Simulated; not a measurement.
# Neighbours in RaF₂, shell by shell

RaF₂ (space group Fm3̄m, No. 225), a = 6.331 Å. This is the relaxed structure, by PBEsol.

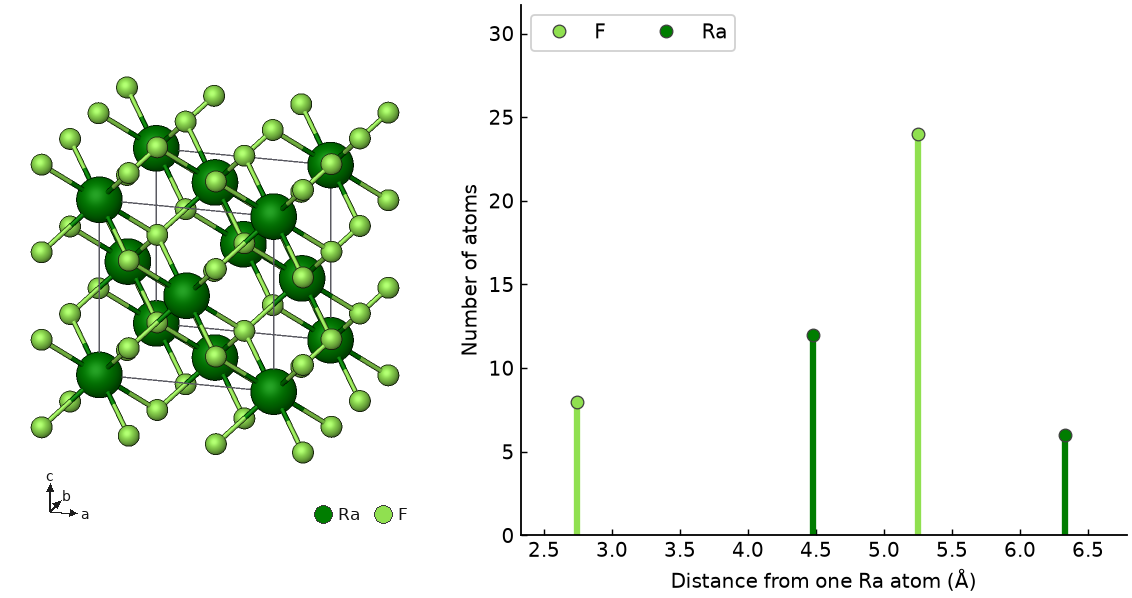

Counting outward from one Ra, the atoms come in shells: 8 F at 2.74 Å, 12 Ra at 4.48 Å, 24 F at 5.25 Å and 6 Ra at 6.33 Å. A pair distribution function has its peaks at these distances, each broadened by the atoms' motion. The nearest other Ra atoms lie 4.48 Å away, 1.63 times as far as the first shell.

```
distance (Å)  element  atoms
       2.741        F      8
       4.476       Ra     12
       5.249        F     24
       6.331       Ra      6
```

Run time: 15 s on 8 threads of Arm Neoverse V2, overloaded host (cell relaxation, PBEsol, RaF2, 3 atoms, k-mesh 8×8×8, cutoff 420 eV).
